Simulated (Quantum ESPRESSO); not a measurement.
# SrCl2 (Fm-3m): functionals and potentials for phonons, part 3 of 4

How much do the vibrations of SrCl2 (Fm-3m) move from one level of theory to another?

Quantum ESPRESSO 7.5; DFT LDA, scalar-relativistic, plane waves, PseudoDojo norm-conserving pseudopotentials.

So far, mean static dielectric tensor (ions relaxed, fixed cell): step 6 (modes with the sum rule) 7.23.

### Step 8. Relaxation, PBE, PseudoDojo NC

Each level has its own equilibrium cell, and frequencies belong to that cell.

The potential files change with the level, under the same file names as before.

This step: DFT PBE, scalar-relativistic, plane waves, PseudoDojo norm-conserving pseudopotentials (Quantum ESPRESSO 7.5).

relax.in reads:

```
 &control
    calculation='vc-relax',
    prefix='x',
    outdir='./tmp',
    pseudo_dir='./pseudo',
    tprnfor=.true.,
    tstress=.true.,
    forc_conv_thr=2.0d-05,
    etot_conv_thr=1.0d-07,
    nstep=40,
 /
 &system
    ibrav=0,
    nat=3,
    ntyp=2,
    ecutwfc=82,
    occupations='fixed',
    nbnd=14,
 /
 &electrons
    conv_thr=1.0d-11,
    mixing_beta=0.7,
    electron_maxstep=100,
 /
 &ions
 /
 &cell
    press_conv_thr=0.2,
 /
ATOMIC_SPECIES
 Sr     87.6200  Sr.upf
 Cl     35.4500  Cl.upf
CELL_PARAMETERS angstrom
     0.000000000    3.399443872    3.399443872
     3.399443872    0.000000000    3.399443872
     3.399443872    3.399443872    0.000000000
ATOMIC_POSITIONS crystal
 Sr     0.000000000   0.000000000   0.000000000
 Cl     0.250000000   0.250000000   0.250000000
 Cl     0.750000000   0.750000000   0.750000000
K_POINTS automatic
 6 6 6 0 0 0
```

Run with:

```sh
$ OMP_NUM_THREADS=1 mpirun -n 4 pw.x -nk 4 -in relax.in > relax.out
```

What it wrote:

```text
[banners, grids, parts of the stress and lines that vanish by symmetry left out]
[banner, memory and clock lines left out]
Program PWSCF v.7.5

[...]
kinetic-energy cutoff     =      82.0000  Ry
     charge density cutoff     =     328.0000  Ry
     scf convergence threshold =      1.0E-11
[...]
energy convergence thresh.=      1.0E-07
     force convergence thresh. =      2.0E-05
     press convergence thresh. =      2.0E-01
     Exchange-correlation= PBE
                           (   1   4   3   4   0   0   0)
[...]
48 Sym. Ops., with inversion, found
[...]
number of k points=    16
[...]
End of self-consistent calculation
[...]
highest occupied, lowest unoccupied level (ev):     3.9178    9.3821
!    total energy              =    -134.60641552 Ry
[...]
convergence has been achieved in  10 iterations
[...]
press convergence thresh. =      2.0E-01
     Exchange-correlation= PBE
                           (   1   4   3   4   0   0   0)
[...]
48 Sym. Ops., with inversion, found
[...]
number of k points=    16
[...]
c_bands:  1 eigenvalues not converged
     c_bands:  2 eigenvalues not converged
     c_bands:  1 eigenvalues not converged
[...]
End of self-consistent calculation
[...]
highest occupied, lowest unoccupied level (ev):     2.8917    8.1301
!    total energy              =    -134.61443071 Ry
[...]
convergence has been achieved in  11 iterations
[...]
atom    1 type  1   force =     0.00000000   -0.00000000    0.00000000
     atom    2 type  2   force =    -0.00000000    0.00000000   -0.00000000
     atom    3 type  2   force =     0.00000000   -0.00000000    0.00000000
     Total force =     0.000000     Total SCF correction =     0.000000
[...]
total   stress  (Ry/bohr**3)                   (kbar)     P=       -0.01
[...]
XML data file, charge density, pseudopotentials, collected wavefunctions
```

It took 72 s on 4 MPI ranks of Intel Xeon at 2.70GHz, shared host; 4.8 min of CPU time.

Step by step:

| step | energy less that of the first step (eV) | largest force (eV/Å) | pressure (GPa) | volume (Å³) |
| --- | --- | --- | --- | --- |
| 1 | 0.0000 | 0.0000 | 4.44 | 78.57 |
| 2 | -0.0432 | 0.0000 | 3.31 | 80.36 |
| 3 | -0.0775 | 0.0000 | 2.19 | 82.37 |
| 4 | -0.1049 | 0.0000 | 0.73 | 85.43 |
| 5 | -0.1089 | 0.0000 | 0.07 | 87.05 |
| 6 | -0.1089 | 0.0000 | 0.00 | 87.21 |
| 7 | -0.1089 | 0.0000 | 0.00 | 87.21 |
| 8 | -0.1091 | 0.0000 | 0.00 | 87.21 |

| conventional cell, symmetrised | before | after | change |
| --- | --- | --- | --- |
| a (Å) | 6.799 | 7.040 | +3.5 % |
| b (Å) | 6.799 | 7.040 | +3.5 % |
| c (Å) | 6.799 | 7.040 | +3.5 % |
| volume (Å³/atom) | 26.19 | 29.07 | +11.0 % |

Final coordinates:

```
Sr Cl
1.0
     0.00000    3.51981    3.51981
     3.51981    0.00000    3.51981
     3.51981    3.51981    0.00000
Sr Cl
1 2
Direct
  0.00000 0.00000 0.00000
  0.25000 0.25000 0.25000
  0.75000 0.75000 0.75000
```

This step gave:

| Quantity | Value |
| --- | --- |
| volume per atom | 29.07 Å³ |
| pressure | -0.001 GPa |
| gap on the k-mesh | 5.238 eV |

The volume changes by +11.0 % from the cell with which this run began.

### Step 9. Self-consistent run for the response, PBE, PseudoDojo NC

scf.in reads:

```
 &control
    calculation='scf',
    prefix='x',
    outdir='./tmp',
    pseudo_dir='./pseudo',
    tprnfor=.true.,
    tstress=.true.,
 /
 &system
    ibrav=0,
    nat=3,
    ntyp=2,
    ecutwfc=68.0,
    occupations='fixed',
    nbnd=14,
 /
 &electrons
    conv_thr=1.0d-12,
    mixing_beta=0.7,
    electron_maxstep=100,
 /
ATOMIC_SPECIES
 Sr     87.6200  Sr.upf
 Cl     35.4500  Cl.upf
CELL_PARAMETERS angstrom
     0.000000000    3.519811289    3.519811289
     3.519811289    0.000000000    3.519811289
     3.519811289    3.519811289    0.000000000
ATOMIC_POSITIONS crystal
 Sr     0.000000000   0.000000000   0.000000000
 Cl     0.250000000   0.250000000   0.250000000
 Cl     0.750000000   0.750000000   0.750000000
K_POINTS automatic
 6 6 6 0 0 0
```

Run with:

```sh
$ OMP_NUM_THREADS=1 mpirun -n 4 pw.x -nk 4 -in scf.in > scf.out
```

What it wrote:

```text
[banners, grids, parts of the stress and lines that vanish by symmetry left out]
[banner, memory and clock lines left out]
Program PWSCF v.7.5

[...]
kinetic-energy cutoff     =      68.0000  Ry
     charge density cutoff     =     272.0000  Ry
     scf convergence threshold =      1.0E-12
[...]
Exchange-correlation= PBE
                           (   1   4   3   4   0   0   0)
[...]
48 Sym. Ops., with inversion, found
[...]
number of k points=    16
[...]
End of self-consistent calculation
[...]
highest occupied, lowest unoccupied level (ev):     2.8917    8.1301
!    total energy              =    -134.61440788 Ry
[...]
convergence has been achieved in  10 iterations
[...]
atom    1 type  1   force =    -0.00000000    0.00000000   -0.00000000
     atom    2 type  2   force =     0.00000000   -0.00000000    0.00000000
     atom    3 type  2   force =    -0.00000000    0.00000000   -0.00000000
     Total force =     0.000000     Total SCF correction =     0.000000
[...]
total   stress  (Ry/bohr**3)                   (kbar)     P=       -0.02
[...]
XML data file, charge density, pseudopotentials, collected wavefunctions
```

It took 13 s on 4 MPI ranks; 51 s of CPU time.

Read from the output:

- pressure: -0.002 GPa

### Step 10. Linear response at Γ, PBE, PseudoDojo NC

It starts from a fresh copy of the ground state of step 9.

ph.in reads:

```
phonons
 &inputph
    prefix='x',
    outdir='./tmp',
    fildyn='g.dyn',
    tr2_ph=1.0d-18,
    epsil=.true.,
 /
0.000000000000 0.000000000000 0.000000000000
```

Run with:

```sh
$ OMP_NUM_THREADS=1 mpirun -n 4 ph.x -nk 4 -in ph.in > ph.out
```

What it wrote:

```text
[banners, grids, parts of the stress and lines that vanish by symmetry left out]
[banner, memory and clock lines left out]
Program PHONON v.7.5

[...]
Exchange-correlation= PBE
                           (   1   4   3   4   0   0   0)
[...]
kinetic-energy cut-off    =      68.0000  Ry
     charge density cut-off    =     272.0000  Ry
     convergence threshold     =      1.0E-18
[...]
Exchange-correlation= PBE
                           (   1   4   3   4   0   0   0)
[...]
q = (   0.0000000   0.0000000   0.0000000 )
     49 Sym.Ops. (with q -> -q+G )
     G cutoff =  609.6431  (  44543 G-vectors)     FFT grid: ( 50, 50, 50)
     number of k points=    16
[...]
Mode symmetry, O_h (m-3m)  point group:
[...]
Dielectric constant
[...]
End of electric fields calculation
          Dielectric constant in cartesian axis
          (       2.880292172       0.000000000      -0.000000000 )
[...]
Effective charges Sum: Mean:       -0.00153
[...]
Effective charges (d Force / dE) in cartesian axis with asr applied:
           atom    1  Sr    Mean Z*:        2.49753
[...]
atom    2  Cl    Mean Z*:       -1.24877
[...]
atom    3  Cl    Mean Z*:       -1.24877
[...]
q = (    0.000000000   0.000000000   0.000000000 )
[...]
freq (    1) =      -0.061233 [THz] =      -2.042502 [cm-1]
     freq (    2) =      -0.061233 [THz] =      -2.042502 [cm-1]
     freq (    3) =      -0.061233 [THz] =      -2.042502 [cm-1]
     freq (    4) =       3.773144 [THz] =     125.858539 [cm-1]
     freq (    5) =       3.773144 [THz] =     125.858539 [cm-1]
     freq (    6) =       3.773144 [THz] =     125.858539 [cm-1]
     freq (    7) =       5.127190 [THz] =     171.024660 [cm-1]
     freq (    8) =       5.127190 [THz] =     171.024660 [cm-1]
     freq (    9) =       5.127190 [THz] =     171.024660 [cm-1]
[...]
Mode symmetry, O_h (m-3m)  point group:
     freq (   1-   3) =         -2.0  [cm-1]   --> T_1u G_15  G_4- I
     freq (   4-   6) =        125.9  [cm-1]   --> T_1u G_15  G_4- I
     freq (   7-   9) =        171.0  [cm-1]   --> T_2g G_25' G_5+ R
```

It took 3.6 min on 4 MPI ranks.

This step gave:

- miss of the charge sum rule: 0.001540 e
- largest acoustic frequency at the zone centre before the sum rule: -2.04 cm⁻¹
- highest optical zone-centre mode (no LO-TO term): 171.0 cm⁻¹
- lowest optical zone-centre mode: 125.9 cm⁻¹
- mean high-frequency dielectric constant: 2.880
- largest Born charge in size (third of the trace): 2.497 e

Born charge (rows field, columns displacement), before the sum rule (e), principal values of the symmetric part by kind of site:

| atom | atoms with these values | low | middle | high | mean |
| --- | --- | --- | --- | --- | --- |
| Sr1 | 1 | 2.50 | 2.50 | 2.50 | 2.50 |
| Cl2 | 2 | -1.25 | -1.25 | -1.25 | -1.25 |

In full for Cl2:

```
-1.25  0.00  0.00
 0.00 -1.25  0.00
 0.00  0.00 -1.25
```

The acoustic modes at Γ come out as far as 2.0 cm⁻¹ from zero, where they should vanish, a small numerical error; the Born charges miss their sum rule by 0.0015 e, which is good.

### Step 11. Zone-centre analysis, PBE, PseudoDojo NC

dynmat.in reads:

```
 &input
    fildyn='g.dyn',
    asr='simple',
    fileig='dynmat.eig',
    lperm=.true.,
 /
```

Run with:

```sh
$ dynmat.x -in dynmat.in > dynmat.out
```

What it wrote:

```text
[banners, grids, parts of the stress and lines that vanish by symmetry left out]
[banner, memory and clock lines left out]
Program DYNMAT v.7.5

     Reading Dynamical Matrix from file g.dyn
     ...Force constants read
     ...epsilon and Z* read
     A direction for q was not specified:TO-LO splitting will be absent

     Polarizability (A^3 units)
     multiply by 0.614717 for Clausius-Mossotti correction
        13.049793    0.000000   -0.000000
         0.000000   13.049793   -0.000000
[...]
IR activities are in (D/A)^2/amu units

# mode   [cm-1]    [THz]      IR
    1     -0.00   -0.0000    0.0000
    2      0.00    0.0000    0.0000
[...]
8    171.04    5.1277    0.0000
    9    171.04    5.1277    0.0000

Electronic dielectric permittivity tensor (relative, adimensional)
[...]
... with zone-center polar mode contributions
[...]
-0.000000    8.547920   -0.000000
        -0.000000   -0.000000    8.547920

[end of the log left out, with the tail of the file of modes that dynmat.x writes under the same name]
```

It took 0.72 s on 1 thread.

This step gave:

```
mean static dielectric constant : 8.548
```

Unit eigenvectors of the mass-weighted matrix after the sum rule; no LO-TO term. The modes at Γ (shares of kinetic energy by element, %):

| mode | frequency (cm⁻¹) | symmetry | Sr % | Cl % |
| --- | --- | --- | --- | --- |
| 1 | 0.0 | acoustic | 55 | 45 |
| 2 | 0.0 | acoustic | 55 | 45 |
| 3 | 0.0 | acoustic | 55 | 45 |
| 4 | 125.9 | T1u | 45 | 55 |
| 5 | 125.9 | T1u | 45 | 55 |
| 6 | 125.9 | T1u | 45 | 55 |
| 7 | 171.0 | T2g | 0 | 100 |
| 8 | 171.0 | T2g | 0 | 100 |
| 9 | 171.0 | T2g | 0 | 100 |

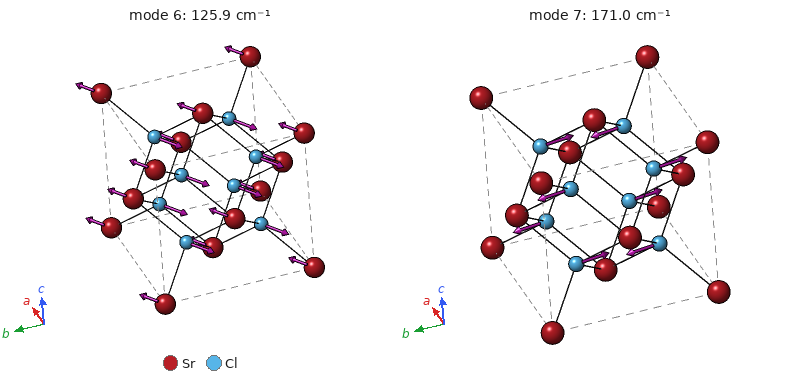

Displacement patterns of modes 6 and 7 at Γ; arrows are exaggerated. Some periodic images of atoms are drawn too.

With PBE and PseudoDojo NC the highest optical mode lies at 171 cm⁻¹, -10.7 % from the first level, in a cell 11.0 % larger.

### Step 12. Check by a frozen phonon, PBE, PseudoDojo NC

The atoms are moved along one mode, by 0.015 Å at most in any Cartesian component, and the restoring forces give its frequency without the response code: a check of the response kernel of this functional.

frozen.in reads:

```
 &control
    calculation='scf',
    prefix='x',
    outdir='./tmp',
    pseudo_dir='./pseudo',
    tprnfor=.true.,
 /
 &system
    ibrav=0,
    nat=3,
    ntyp=2,
    ecutwfc=68.0,
    occupations='fixed',
    nbnd=14,
 /
 &electrons
    conv_thr=1.0d-11,
    mixing_beta=0.7,
    electron_maxstep=100,
 /
ATOMIC_SPECIES
 Sr     87.6200  Sr.upf
 Cl     35.4500  Cl.upf
CELL_PARAMETERS angstrom
     0.000000000    3.519811289    3.519811289
     3.519811289    0.000000000    3.519811289
     3.519811289    3.519811289    0.000000000
ATOMIC_POSITIONS crystal
 Sr     0.000000000   0.000000000   0.000000000
 Cl     0.252130796   0.252130796   0.247869204
 Cl     0.747869204   0.747869204   0.752130796
K_POINTS automatic
 6 6 6 0 0 0
```

Run with:

```sh
$ OMP_NUM_THREADS=1 mpirun -n 4 pw.x -nk 4 -in frozen.in > frozen.out
```

What it wrote:

```text
[banners, grids, parts of the stress and lines that vanish by symmetry left out]
[banner, memory and clock lines left out]
Program PWSCF v.7.5

     Message from routine setup:
     using ibrav=0 with symmetry is DISCOURAGED, use correct ibrav instead

     G-vector sticks info

     bravais-lattice index     =            0
     lattice parameter (alat)  =       9.4066  a.u.
     unit-cell volume          =     588.5519 (a.u.)^3
     number of atoms/cell      =            3
     number of atomic types    =            2
     number of electrons       =        24.00
     number of Kohn-Sham states=           14
     kinetic-energy cutoff     =      68.0000  Ry
     charge density cutoff     =     272.0000  Ry
     scf convergence threshold =      1.0E-11
     mixing beta               =       0.7000
     number of iterations used =            8  plain     mixing
     Exchange-correlation= PBE
                           (   1   4   3   4   0   0   0)

     celldm(1)=   9.406612  celldm(2)=   0.000000  celldm(3)=   0.000000
     celldm(4)=   0.000000  celldm(5)=   0.000000  celldm(6)=   0.000000

     crystal axes: (cart. coord. in units of alat)
               a(1) = (   0.000000   0.707107   0.707107 )
               a(2) = (   0.707107   0.000000   0.707107 )
               a(3) = (   0.707107   0.707107   0.000000 )

     reciprocal axes: (cart. coord. in units 2 pi/alat)
               b(1) = ( -0.707107  0.707107  0.707107 )
               b(2) = (  0.707107 -0.707107  0.707107 )
               b(3) = (  0.707107  0.707107 -0.707107 )

     PseudoPot. # 1 for Sr read from file:
     ./pseudo/Sr.upf
     Pseudo is Norm-conserving + core correction, Zval = 10.0
     Using radial grid of 1834 points,  6 beta functions with:
                l(1) =   0
                l(2) =   0
                l(3) =   1
                l(4) =   1
                l(5) =   2
                l(6) =   2

     PseudoPot. # 2 for Cl read from file:
     ./pseudo/Cl.upf
     Pseudo is Norm-conserving + core correction, Zval =  7.0
     Using radial grid of 1028 points,  6 beta functions with:
                l(1) =   0
                l(2) =   0
                l(3) =   1
                l(4) =   1
                l(5) =   2
                l(6) =   2

     atomic species   valence    mass     pseudopotential
     Sr               10.00    87.62000     Sr( 1.00)
     Cl                7.00    35.45000     Cl( 1.00)

      8 Sym. Ops., with inversion, found

   Cartesian axes

     site n.     atom                  positions (alat units)
         1        Sr     tau(   1) = (   0.0000000   0.0000000   0.0000000  )
         2        Cl     tau(   2) = (   0.3535534   0.3535534   0.3565668  )
         3        Cl     tau(   3) = (   1.0606602   1.0606602   1.0576468  )

     number of k points=    46
                       cart. coord. in units 2pi/alat
        k(    1) = (   0.0000000   0.0000000   0.0000000), wk =   0.0092593
        k(    2) = (   0.1178511   0.1178511  -0.1178511), wk =   0.0370370
        k(    3) = (   0.2357023   0.2357023  -0.2357023), wk =   0.0370370
        [... further k-points left out ...]

     Dense  grid:    44543 G-vectors     FFT dimensions: (  50,  50,  50)

     Initial potential from superposition of free atoms

     starting charge      23.9916, renormalised to      24.0000
     Starting wfcs are   13 randomized atomic wfcs +    1 random wfcs

     per-process dynamical memory:    47.3 Mb

     Self-consistent Calculation

     iteration #  1     ecut=    68.00 Ry     beta= 0.70
     Davidson diagonalization with overlap
     ethr =  1.00E-02,  avg # of iterations =  6.6

     Threshold (ethr) on eigenvalues was too large:
     Diagonalizing with lowered threshold

     Davidson diagonalization with overlap
     ethr =  4.19E-04,  avg # of iterations =  5.4

     total energy              =    -134.58507810 Ry
     estimated scf accuracy    <       0.09037434 Ry

     iteration #  2     ecut=    68.00 Ry     beta= 0.70
     Davidson diagonalization with overlap
     ethr =  3.77E-04,  avg # of iterations =  3.1

     total energy              =    -134.61054614 Ry
     estimated scf accuracy    <       0.01870950 Ry

     iteration #  3     ecut=    68.00 Ry     beta= 0.70
     Davidson diagonalization with overlap
     ethr =  7.80E-05,  avg # of iterations =  3.2

     total energy              =    -134.61419877 Ry
     estimated scf accuracy    <       0.00049524 Ry

     iteration #  4     ecut=    68.00 Ry     beta= 0.70
     Davidson diagonalization with overlap
     c_bands:  1 eigenvalues not converged
     c_bands:  1 eigenvalues not converged
     ethr =  2.06E-06,  avg # of iterations = 12.5

     total energy              =    -134.61432715 Ry
     estimated scf accuracy    <       0.00010753 Ry

     iteration #  5     ecut=    68.00 Ry     beta= 0.70
     Davidson diagonalization with overlap
     ethr =  4.48E-07,  avg # of iterations =  3.2

     total energy              =    -134.61434221 Ry
     estimated scf accuracy    <       0.00000390 Ry

     iteration #  6     ecut=    68.00 Ry     beta= 0.70
     Davidson diagonalization with overlap
     ethr =  1.63E-08,  avg # of iterations =  4.5

     total energy              =    -134.61434465 Ry
     estimated scf accuracy    <       0.00000106 Ry

     iteration #  7     ecut=    68.00 Ry     beta= 0.70
     Davidson diagonalization with overlap
     ethr =  4.43E-09,  avg # of iterations =  2.0

     total energy              =    -134.61434477 Ry
     estimated scf accuracy    <       0.00000006 Ry

     iteration #  8     ecut=    68.00 Ry     beta= 0.70
     Davidson diagonalization with overlap
     ethr =  2.41E-10,  avg # of iterations =  3.8

     total energy              =    -134.61434479 Ry
     estimated scf accuracy    <          7.0E-11 Ry

     iteration #  9     ecut=    68.00 Ry     beta= 0.70
     Davidson diagonalization with overlap
     ethr =  2.90E-13,  avg # of iterations =  6.4

     total energy              =    -134.61434479 Ry
     estimated scf accuracy    <          1.1E-10 Ry

     iteration # 10     ecut=    68.00 Ry     beta= 0.70
     Davidson diagonalization with overlap
     ethr =  2.90E-13,  avg # of iterations =  2.0

     End of self-consistent calculation

          k = 0.0000 0.0000 0.0000 (  5601 PWs)   bands (ev):

   -30.0364 -12.0149 -12.0142 -12.0135 -10.3265  -9.5320   0.8565   0.8656
     0.8769   2.5671   2.5677   2.5690   8.1297   9.0063

          k = 0.1179 0.1179-0.1179 (  5606 PWs)   bands (ev):

   -30.0357 -12.0866 -12.0174 -12.0166 -10.1969  -9.5838   0.9537   0.9624
     1.0433   2.2725   2.4264   2.4300   8.7139   9.1987

     [... levels at further k-points left out ...]

     highest occupied, lowest unoccupied level (ev):     2.8926    8.1297

!    total energy              =    -134.61434479 Ry
     estimated scf accuracy    <          5.7E-12 Ry

     The total energy is the sum of the following terms:
     one-electron contribution =     -30.40726358 Ry
     hartree contribution      =      23.76526470 Ry
     xc contribution           =     -34.82667432 Ry
     ewald contribution        =     -93.14567158 Ry

     convergence has been achieved in  10 iterations

     Forces acting on atoms (cartesian axes, Ry/au):

     atom    1 type  1   force =     0.00000000    0.00000000    0.00000000
     atom    2 type  2   force =     0.00000000   -0.00000000   -0.00222649
     atom    3 type  2   force =    -0.00000000    0.00000000    0.00222649

     Total force =     0.003149     Total SCF correction =     0.000000

     XML data file, charge density, pseudopotentials, collected wavefunctions
```

Elapsed: 21 s, on 4 MPI ranks; 83 s of CPU time.

Numbers from this step:

- gap on the k-mesh: 5.237 eV
- frequency from the forces: 171.1 cm⁻¹
- frequency from linear response: 171 cm⁻¹

The forces give 171.1 cm⁻¹ against 171.0 cm⁻¹ from linear response after the sum rule.

(Continued in part 4 of 4.)

[Host names and launcher messages were left out of these logs when they were recorded.]

[Logs are printed without paths, hosts, clocks, repeated set-up lines and the standing remarks that a program may print on its own settings, such as how far it seeks lower states.]

[Hosts, paths, dates, database ids (printed as entryN), source tags and the programs' standing remarks are cut or masked in the printed files.]
